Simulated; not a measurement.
## Mn$_{3}$Al: single-point calculation

Mn$_{3}$Al (4 atoms in the cell), computed with DFT r2SCAN, scalar-relativistic, plane waves, PAW, spin-polarised.

The structure derives from a Materials Project entry. Figures and captions count atoms from 1; the log counts them from 0 in places.

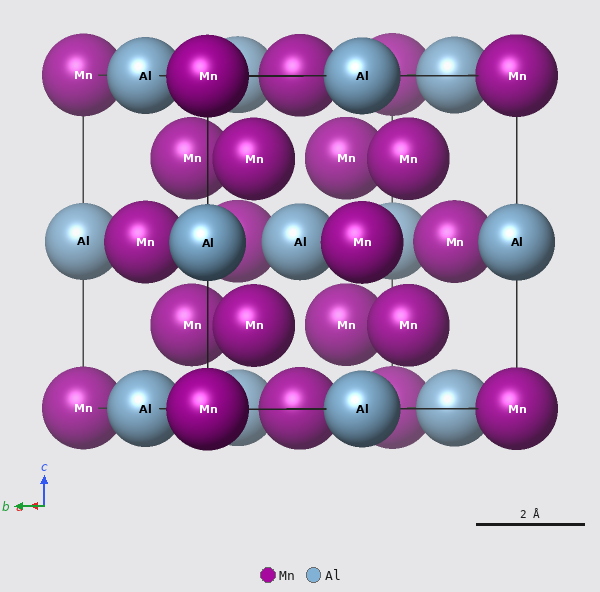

**Figure 1.** The structure (spheres-only view of the cell 4 times as large as that of the calculation, set on its symmetry axes, seen at an oblique angle).

## Input file
```yaml
crystal:
  lattice:
    - [0.0, 3.0873402653, 3.0873402653]
    - [3.0873402653, 0.0, 3.0873402653]
    - [3.0873402653, 3.0873402653, 0.0]
  atoms:
    - { symbol: Mn, position: [0.75, 0.75, 0.75], spin: 4.21 }
    - { symbol: Mn, position: [0.25, 0.25, 0.25], spin: 4.21 }
    - { symbol: Mn, position: [0.0, 0.0, 0.0], spin: -4.18 }
    - { symbol: Al, position: [0.5, 0.5, 0.5] }
basis:
  ecutwfc: 500
  ecutrho_ratio: 4
kpoints:
  mp_grid: { grid: [12, 12, 12] }
hamiltonian:
  xc: r2scan
scf:
  occupations: { method: gaussian, width: 0.05 }
output:
  forces: true
  stress: true
  eigenvalues: true
  populations: true
magnetization:
  spin_polarized: true
```

Run on 2 threads of AMD EPYC (Zen 5), 32 GiB of memory available, shared host.

Launch command:
```bash
dft run input.yaml --threads 2 --pin off --max-ram 5120MiB --backend cpu --events-out ev --progress --plain --runs-dir out
```

## What the program printed
```
Engine: dft, x86_64-unknown-linux-gnu
Pseudopotentials: kind: paw
Pseudopotential: Mn, paw, valence charge 15, recommended cutoff 500 eV (meta_gga), Mn.paw
Pseudopotential: Al, paw, valence charge 3, recommended cutoff 500 eV (meta_gga), Al.paw
Functional definition: r2SCAN
  parameter k0 = 0.174
  parameter k1 = 0.065
  parameter a1 = 4.9479
  exchange = r2scan_x(k0 = k0, k1 = k1, a1 = a1)
  correlation = r2scan_c
Crystal: 4 atoms, lattice volume = 58.855 Å³
Basis set: ecut = 500 eV, 1459 PW (Γ), exchange–correlation on 128×128×128 points (64 copies of the dense FFT grid, shifted against one another)
Bands: 37, of which v1, the nominal top of the filled ones, is band 24 counted from 1 (23 counted from 0)
Symmetry: 48 space group operations
Space group: Fm-3m (ITA 225), of the structure as read, at distance tolerance 3.9e-5 Å
Magnetic group: BNS 225.116 (UNI 1618), of the structure as read, at distance tolerance 3.9e-5 Å
k-points: 72 of 1728
Non-local potential: Mn, projectors of the file, l = 0: 3, l = 1: 2, l = 2: 3, l = 3: 1
Non-local potential: Al, projectors of the file, l = 0: 2, l = 1: 2, l = 2: 1
PAW form: soft (Blöchl's): semilocal exchange-correlation on the pseudo side does not see the compensation charge
PAW frozen core: Mn, regenerated for the run's functional (the file was generated under x = pbe(κ = 0.804, μ = 0.2195149727645171), c = pbe(β = 0.06672455060314922))
PAW frozen core: Al, regenerated for the run's functional (the file was generated under x = pbe(κ = 0.804, μ = 0.2195149727645171), c = pbe(β = 0.06672455060314922))
PAW one-centre angular grid: Mn, 590 points (default); XC on 160 Gauss nodes
PAW one-centre angular grid: Al, 302 points (default); XC on 160 Gauss nodes
Initial density: superposition of atomic densities (chi_scale 0.1, normalization cell)
Starting moments: Σ|m| = 12.6 μB on 3 of 4 sites
Initial wavefunctions: pseudopotential atomic-orbital guess
Functional: x = r2scan, c = r2scan; τ floored in thin density (d = 2e-4 eV/Å³)
iter 1 solved again at ethr=1.67e-3 eV; its pass at ethr=3.10e-3 eV (dr2=8.04e-1 eV) is discarded
SCF iter   1: F=—  HF=-12252.256458 eV  |F-HF|=—  |Δ(HF+E_count)|=         —  Δρ=2.49e-2 (↑2.47e-2 ↓2.49e-2)  dr2=1.02e0  dr2_τ=9.72e-3  dr2_m=8.67e-2  M=3.898 μB ∫|m|=12.013 μB  β_m=1.00  ethr=1.67e-3  ⟨swp⟩=2.2  Hψ=27507  notcnv=0
Mixer restart at iter 1: flushing history
preconditioner: auto → Kerker (q_TF=auto, 2.637 Å⁻¹)  [metal: Δε(μ)=0.025 eV  Ē_g=8.139 eV  σ=0.050 eV  W_gap=0.26  n_scr=14 (ndim 8)  ℏωp=23.7 eV  f_vac=0.000  D(μ)=2.79/eV (n_scr^D=26)]
spin=Collinear: Kerker preconditioning applied to the charge; magnetization (m = ρ↑ − ρ↓) channel mixes plain (no charge-response kernel on spin).
SCF iter   2: F=—  HF=-12252.318707 eV  |F-HF|=—  |Δ(HF+E_count)|=   6.22e-2  Δρ=1.17e-2 (↑1.15e-2 ↓1.17e-2)  dr2=1.66e-1  dr2_τ=1.80e-3  dr2_m=3.05e-2  M=3.852 μB ∫|m|=12.235 μB  β_m=1.00  ethr=1.67e-3  ⟨swp⟩=3.4  Hψ=10843  notcnv=0  defer=122  κ⁻¹=1.0e0(r=1)
SCF iter   3: F=—  HF=-12252.637995 eV  |F-HF|=—  |Δ(HF+E_count)|=         —  Δρ=8.83e-3 (↑8.36e-3 ↓8.83e-3)  dr2=1.04e-1  dr2_τ=1.20e-3  dr2_m=1.22e-2  M=3.845 μB ∫|m|=12.107 μB  β_m=1.00  ethr=3.45e-4  ⟨swp⟩=2.0  Hψ=7455  notcnv=0  defer=758
Mixer restart at iter 3: flushing history
SCF iter   4: F=—  HF=-12252.803269 eV  |F-HF|=—  |Δ(HF+E_count)|=   1.65e-1  Δρ=6.32e-3 (↑6.32e-3 ↓6.29e-3)  dr2=8.39e-2  dr2_τ=6.84e-4  dr2_m=1.11e-4  M=3.841 μB ∫|m|=12.082 μB  β_m=1.00  ethr=2.16e-4  ⟨swp⟩=2.0  Hψ=6423  notcnv=0  defer=758  κ⁻¹=1.0e0(r=1)
SCF iter   5: F=—  HF=-12252.940579 eV  |F-HF|=—  |Δ(HF+E_count)|=   1.37e-1  Δρ=5.23e-3 (↑5.00e-3 ↓5.23e-3)  dr2=6.41e-2  dr2_τ=4.99e-4  dr2_m=1.03e-4  M=3.830 μB ∫|m|=12.056 μB  β_m=1.00  ethr=1.75e-4  ⟨swp⟩=2.0  Hψ=6424  notcnv=0  defer=758  κ⁻¹=1.3e-1(r=2)
SCF iter   6: F=—  HF=-12253.060351 eV  |F-HF|=—  |Δ(HF+E_count)|=   1.20e-1  Δρ=2.50e-3 (↑2.43e-3 ↓2.50e-3)  dr2=2.45e-2  dr2_τ=8.05e-5  dr2_m=1.62e-4  M=3.810 μB ∫|m|=12.001 μB  β_m=1.00  ethr=1.33e-4  ⟨swp⟩=2.1  Hψ=8084  notcnv=0  defer=758  κ⁻¹=3.3e-2(r=3)
SCF iter   7: F=—  HF=-12253.050605 eV  |F-HF|=—  |Δ(HF+E_count)|=   9.75e-3  Δρ=1.37e-3 (↑1.24e-3 ↓1.37e-3)  dr2=2.57e-3  dr2_τ=6.98e-5  dr2_m=6.75e-5  M=3.800 μB ∫|m|=11.975 μB  β_m=1.00  ethr=5.11e-5  ⟨swp⟩=2.3  Hψ=8610  notcnv=0  defer=757  κ⁻¹=2.1e-3(r=4)
SCF iter   8: F=—  HF=-12253.052618 eV  |F-HF|=—  |Δ(HF+E_count)|=   2.01e-3  Δρ=6.95e-4 (↑6.95e-4 ↓6.44e-4)  dr2=4.84e-4  dr2_τ=1.07e-5  dr2_m=6.82e-6  M=3.800 μB ∫|m|=11.983 μB  β_m=1.00  ethr=5.36e-6  ⟨swp⟩=2.0  Hψ=8293  notcnv=0  defer=761  κ⁻¹=7.8e-4(r=5)
SCF iter   9: F=—  HF=-12253.054603 eV  |F-HF|=—  |Δ(HF+E_count)|=   1.99e-3  Δρ=3.39e-4 (↑3.39e-4 ↓2.35e-4)  dr2=1.42e-4  dr2_τ=1.64e-6  dr2_m=3.66e-6  M=3.800 μB ∫|m|=11.992 μB  β_m=1.00  ethr=1.01e-6  ⟨swp⟩=2.0  Hψ=9876  notcnv=0  defer=761  κ⁻¹=4.7e-4(r=6)
SCF iter  10: F=—  HF=-12253.054807 eV  |F-HF|=—  |Δ(HF+E_count)|=   2.04e-4  Δρ=1.51e-4 (↑1.51e-4 ↓1.13e-4)  dr2=3.10e-5  dr2_τ=4.62e-7  dr2_m=5.69e-7  M=3.800 μB ∫|m|=11.994 μB  β_m=1.00  ethr=2.96e-7  ⟨swp⟩=2.1  Hψ=6821  notcnv=0  defer=761  κ⁻¹=7.6e-5(r=7)
SCF iter  11: F=—  HF=-12253.054949 eV  |F-HF|=—  |Δ(HF+E_count)|=   1.42e-4  Δρ=4.21e-5 (↑4.21e-5 ↓4.14e-5)  dr2=3.51e-6  dr2_τ=3.04e-8  dr2_m=7.06e-8  M=3.800 μB ∫|m|=11.996 μB  β_m=1.00  ethr=6.47e-8  ⟨swp⟩=2.0  Hψ=8792  notcnv=0  defer=761  κ⁻¹=5.0e-6(r=8)
SCF iter  12: F=—  HF=-12253.054964 eV  |F-HF|=—  |Δ(HF+E_count)|=   1.47e-5  Δρ=3.60e-5 (↑2.13e-5 ↓3.60e-5)  dr2=6.88e-7  dr2_τ=1.55e-8  dr2_m=2.45e-7  M=3.800 μB ∫|m|=11.996 μB  β_m=1.00  ethr=7.32e-9  ⟨swp⟩=2.0  Hψ=8788  notcnv=0  defer=761  κ⁻¹=3.1e-6(r=8)
SCF iter  13: F=—  HF=-12253.054964 eV  |F-HF|=—  |Δ(HF+E_count)|=   5.77e-7  Δρ=1.82e-5 (↑1.39e-5 ↓1.82e-5)  dr2=4.03e-7  dr2_τ=6.75e-9  dr2_m=2.08e-8  M=3.800 μB ∫|m|=11.996 μB  β_m=1.00  ethr=1.43e-9  ⟨swp⟩=2.2  Hψ=8697  notcnv=0  defer=761  κ⁻¹=2.4e-6(r=8)
SCF iter  14: F=—  HF=-12253.054965 eV  |F-HF|=—  |Δ(HF+E_count)|=   5.13e-7  Δρ=1.26e-5 (↑1.26e-5 ↓9.95e-6)  dr2=1.57e-7  dr2_τ=2.64e-9  dr2_m=4.81e-9  M=3.800 μB ∫|m|=11.997 μB  β_m=1.00  ethr=8.41e-10  ⟨swp⟩=2.0  Hψ=8643  notcnv=0  defer=761  κ⁻¹=1.2e-6(r=8)
SCF iter  15: F=—  HF=-12253.054965 eV  |F-HF|=—  |Δ(HF+E_count)|=   3.88e-7  Δρ=2.43e-6 (↑2.43e-6 ↓2.40e-6)  dr2=7.17e-9  dr2_τ=9.67e-11  dr2_m=6.31e-10  M=3.800 μB ∫|m|=11.997 μB  β_m=1.00  ethr=3.26e-10  ⟨swp⟩=2.0  Hψ=8798  notcnv=0  defer=761  κ⁻¹=6.4e-7(r=8)
SCF iter  16: F=-12253.054965 eV  HF=-12253.054965 eV  |F-HF|=4.51e-8  |Δ(HF+E_count)|=   7.95e-8  Δρ=2.55e-6 (↑2.55e-6 ↓2.19e-6)  dr2=1.75e-9  dr2_τ=6.94e-11  dr2_m=2.43e-9  M=3.800 μB ∫|m|=11.997 μB  ethr=1.49e-11  ⟨swp⟩=6.8  Hψ=23290  notcnv=0
SCF 1 converged in 16 iterations: F = -12253.054965 eV  dr2 = 1.75e-9
  greatest PAW one-centre occupation: 1.003 electrons in one spin orbital (limit 2), on the Mn atom at site 1 (counted from 0), in its partial waves of l = 1
```

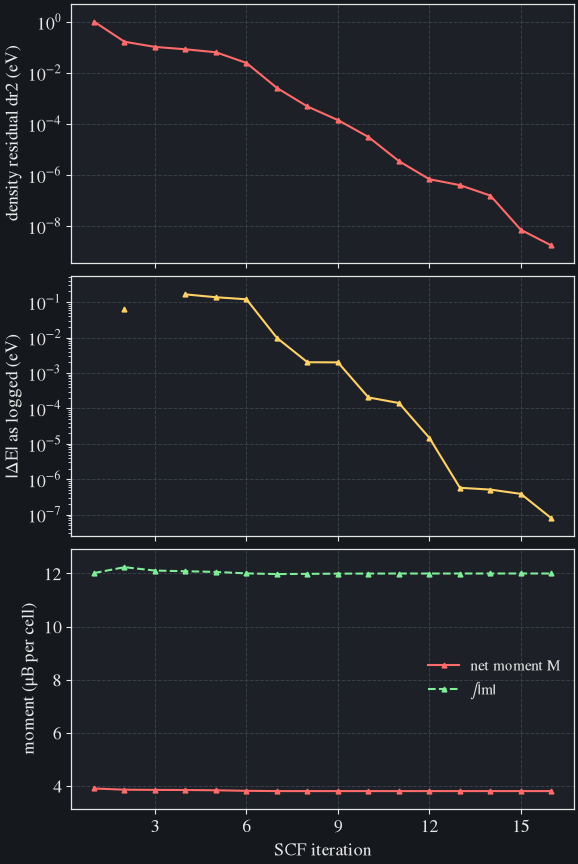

**Figure 2.** Convergence of the self-consistent field: density residual dr2, size of the energy change and magnetic moment against the SCF iteration. The residual falls at every step. The net moment stays at 3.8 μB per cell.

```
WARN: an SCF from ferrimagnetic starting moments (-4.21, 4.21, -4.18, 0.00 Bohr magnetons, atom by atom) was not made, by what the run has read of turns of its moments that order reads lower: the deck asks for what bars it, or types moments that do (magnetization.spin_polarized, in the input reference, names some of the keys), or the run goes by scf.lower_state_search: light, the default, which as a rule tries one only behind a close that has lost an order of both signs, or on which an open d or half-filled 4f shell of a PAW file has lost a moment that was set nearer to Hund's than to what is left; or, under a Hubbard U, one that names an f shell that the input leaves bare beside given moments, or a larger moment for a shell of low spin that is given one. standard, with a start from the atoms, tries one behind each close (in a relaxation, ahead of its steps or at their end). To set out from that order, type those moments (crystal.atoms[].spin; where shells were raised to Hund's moment, beside crystal.symmetry.detect: false) under scf.lower_state_search: light. The bands of the close that named these starting moments, or of the one ahead of a search that led to it (under cold or Methfessel-Paxton smearing those of the Gaussian ahead of it) read a cost of -323.42 meV for the turn to them, carried on from a small turn (-323.42 by the pairs of d shells alone)
this state was not tested for a lower state beside it, because the mixer in use, unlike msr1, does not test its closes by its own steps (another_mixer; see scf.mixing.algorithm and scf.lower_state_search)
SCF converged after 16 iterations
Magnetization: 3.7998 μB (25.8999 up, 22.1001 down)
Absolute magnetization: 11.9969 μB (∫|ρ↑−ρ↓|, with the PAW one-centre terms)
Spin contamination: 3.7836 ħ² per cell (⟨S²⟩ above its minimum at these occupations)
Per-site moments (μB) at R_I (Å): [(3.7550793177093267, 1.10290747869901), (3.7550793177093267, 1.10290747869901), (-3.7047537487252646, 1.10290747869901), (-0.08391188311721166, 1.10290747869901)]
Free energy (F): -12253.054965 eV
Harris-Foulkes:  -12253.054965 eV  (|F-HF|=4.51e-8)
Internal energy: -12253.052189 eV  (E = F + TS)
E sigma→0 (E₀):  -12253.053577 eV
Entropy (-TS):   -0.002776 eV (-0.694 meV/atom)
Fermi energy:    13.535913 eV
--- Per-component energies (eV) ---
  E_band       = -833.764742
  E_kinetic    = 925.467764
  E_local      = -6529.151001  (includes V_loc(G=0)·N_el)
  E_nonlocal   = 753.049246
  E_hartree    = 2726.089311
  E_xc         = -362.830334
  E_vxc        = -511.584792  (∫ρ·V_xc dr)
  E_paw        = -4412.029364  (= ΣΔE_a)
  E_vpaw       = -958.237662  (= ΣTr[D̂ρ^β])
  E_aug_tail   = -0.000014  (compensation charges beyond the density's cutoff)
  E_vtau       = 34.513030  (kinetic-family band-sum trace: ∫τ·v_τ [+ j·A + Jᵃ·Aᵃ] dr)
  E_ewald      = -5352.738560
  E_core_change = -0.909237  (= ΣΔE_core)
  E_smearing   = -0.002776  (= −TS)
  E_closure    = 0.000000  (closes the sum)
  Σ components = -12253.054965   (vs F -12253.054965, Δ=0.00e0)
--- Forces (eV/Å), atoms counted from 1 ---
  atom   1  Mn     0.00000000     0.00000000     0.00000000
  atom   2  Mn     0.00000000     0.00000000     0.00000000
  atom   3  Mn    -0.00000000     0.00000000     0.00000000
  atom   4  Al    -0.00000000    -0.00000000    -0.00000000
  max |Σ_I F_I| component: 3.01e-17 eV/Å
--- Stress (GPa, compression-positive) ---
        0.001231      -0.000000       0.000000
        0.000000       0.001231      -0.000000
        0.000000      -0.000000       0.001231
  P = ⅓ Tr σ = 0.0012 GPa (0.012 kbar)
--- Band table (eV; the first three rows and the last of 144) ---
  k-point 0 ↑: bands = ["-71.6259", "-71.6172", "-66.5810", "-39.1084", "-39.1084", "-39.1084", "-39.0762", "-39.0762", "-39.0762", "-34.0593", "-34.0593", "-34.0593", "3.7076", "8.8407", "8.8407", "8.8407", "8.8755", "8.8755", "10.6341", "10.6341", "10.6341", "11.1307", "11.1307", "12.8831", "12.8831", "12.8831", "15.1710", "15.1710", "17.5851", "17.5851", "17.5851", "18.6346", "18.7983", "18.7983", "18.7983", "20.6493", "20.7800"]
  k-point 1 ↑: bands = ["-71.6258", "-71.6173", "-66.5810", "-39.1080", "-39.1079", "-39.1079", "-39.0767", "-39.0767", "-39.0767", "-34.0594", "-34.0593", "-34.0593", "3.7976", "8.8113", "8.8268", "8.8268", "8.9412", "8.9412", "10.6136", "10.6136", "10.6305", "11.0485", "11.0485", "12.6383", "12.9590", "12.9590", "15.1128", "15.1128", "17.0812", "17.5991", "17.5991", "18.3516", "18.7717", "18.7717", "19.1997", "20.6954", "20.6954"]
  k-point 2 ↑: bands = ["-71.6253", "-71.6177", "-66.5810", "-39.1067", "-39.1063", "-39.1063", "-39.0784", "-39.0784", "-39.0781", "-34.0596", "-34.0592", "-34.0592", "4.0643", "8.7234", "8.8537", "8.8537", "9.0654", "9.0654", "10.5499", "10.5499", "10.6076", "10.8462", "10.8462", "11.9937", "13.1384", "13.1384", "14.9841", "14.9841", "16.3738", "17.5975", "17.5975", "17.7645", "18.5988", "18.5988", "19.9966", "20.7522", "20.7522"]
  k-point 71 ↓: bands = ["-71.6519", "-66.4281", "-66.4281", "-39.1156", "-39.1149", "-39.1149", "-33.9421", "-33.9399", "-33.9134", "-33.9134", "-33.8878", "-33.8877", "7.0285", "8.7365", "8.7365", "8.9605", "9.8692", "10.1038", "10.5340", "10.5340", "10.9527", "13.5214", "13.7056", "13.9459", "13.9459", "14.7807", "14.7807", "14.9638", "15.5779", "16.5495", "16.5495", "20.1777", "20.6944", "20.8502", "20.8502", "25.2923", "25.8107"]
--- Löwdin populations: 4 sites ---
  site symbol       q [e]    m [muB]
     0     Mn     14.2969     3.9749
     1     Mn     14.2969     3.9749
     2     Mn     14.3813    -3.9477
     3     Al      4.3955    -0.1472
  spilling = 0.013114 (of n_electrons = 48.000000)
```

## File populations.tsv
```
# site	symbol	l	j	q_up	q_dn
# orbitals = lowdin
# n_electrons = 48.000000
# spilling = 0.013114
0	Mn	0_3S	-	0.998419	0.998628
0	Mn	0_4S	-	0.383447	0.281206
0	Mn	1_3P	-	2.997219	2.997300
0	Mn	2_3D	-	4.756808	0.883836
1	Mn	0_3S	-	0.998419	0.998628
1	Mn	0_4S	-	0.383447	0.281206
1	Mn	1_3P	-	2.997219	2.997300
1	Mn	2_3D	-	4.756808	0.883836
2	Mn	0_3S	-	0.999183	0.998995
2	Mn	0_4S	-	0.298270	0.478612
2	Mn	1_3P	-	2.998758	2.998130
2	Mn	2_3D	-	0.920590	4.688757
3	Al	0_3S	-	0.589054	0.647723
3	Al	1_3P	-	1.535103	1.623632
```

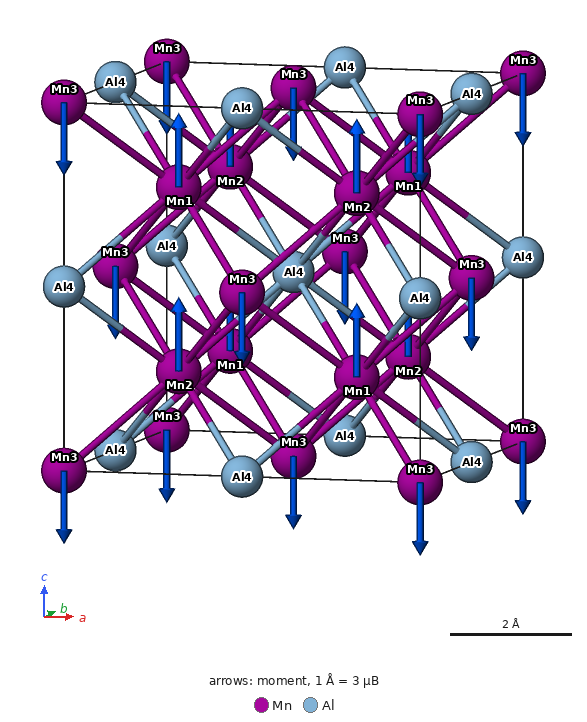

**Figure 3.** Magnetic moments of the sites as blue arrows (ball-and-stick view of the cell 4 times as large as that of the calculation, set on its symmetry axes, seen slightly off an axis; atoms are numbered from 1 in the order of the input); small moments hardly show. The run is collinear, so the axis drawn is arbitrary. Site moments: Mn1, Mn2 (3.76 μB); Mn3 (−3.70 μB); Al4 (−0.08 μB). They are counted near the atoms and needn't add up to the moment of the cell.

## Results in brief

| quantity | value |
| --- | --- |
| outcome | converged |
| space group (tolerance 0.01 Å) | Fm-3m (225) |
| electrons treated | 48 |
| free energy | −12253.0550 eV |
| Fermi energy | 13.536 eV |
| gap on the k-point mesh | none (metallic) |
| net moment of the cell | 3.80 μB |
| integrated absolute moment | 12.00 μB |
| pressure | 0.00 GPa |
| largest force (length of the vector) | under 0.001 eV/Å |
| wall time | 13 s (CPU time 24 s) |
| peak memory | 0.79 GiB |

The electronic state found may not be the lowest one. The program warns: another magnetic order may lie lower; the state was not tested for a lower one.
